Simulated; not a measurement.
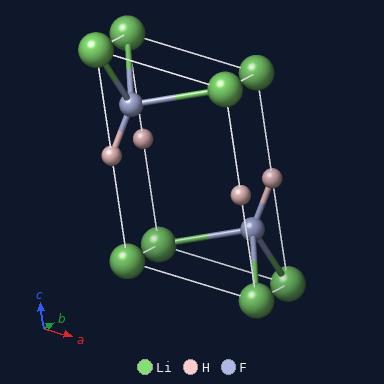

System: LiHF₂, space group R-3m (No. 166). The picture shows the cell.

Starting cell:
```xyz
4
Lattice="2.5291 -1.4676 -0.2570 2.5291 1.4676 -0.2570 -2.9272 0.0000 4.6846" Properties=species:S:1:pos:R:3 pbc="T T T"
Li    0.0000    0.0000    0.0000
H    -1.4636    0.0000    2.3423
F    -1.3470    0.0000    3.4702
F     3.4780    0.0000    0.7005
```

How it was computed, with an electronic-structure code: Born effective charges by linear response at the zone centre, in units of the proton charge, Cartesian axes of the given cell; DFT, r2SCAN, plane waves, PAW. Level: r2SCAN, no spin polarisation.

- periodic directions: 3
- potentials: PAW
- wave cutoff: 500 eV
- k mesh: 8×8×6

What does the calculation give for the mean Born effective charge of each atom? The cases: Li; H; F 1; F 2.

The largest in size is that of Li, 1.07 e, and the charges add up to 0.00 e. H is the most anisotropic: its diagonal components run from 0.39 to 2.03 e.

| atom | mean Born effective charge (e) | Born charge xx (e) | Born charge zz (e) |
| --- | --- | --- | --- |
| Li | 1.07 | 1.063 | 1.076 |
| H | 0.94 | 0.408 | 2.030 |
| F 1 | −1.01 | −0.736 | −1.553 |
| F 2 | −1.01 | −0.736 | −1.553 |

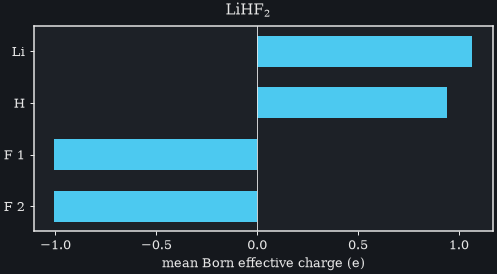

The run behind this (4 atoms in its input) needed 32 s of wall time on 2 threads of Intel Xeon 6975P-C (Granite Rapids), with a peak memory of 0.99 GiB. The command was `dft run input.yaml --threads 2 --pin off --max-ram 2211MiB --backend cpu --events-out ev --progress --plain --runs-dir out`. The host was shared, and the program was a development build.
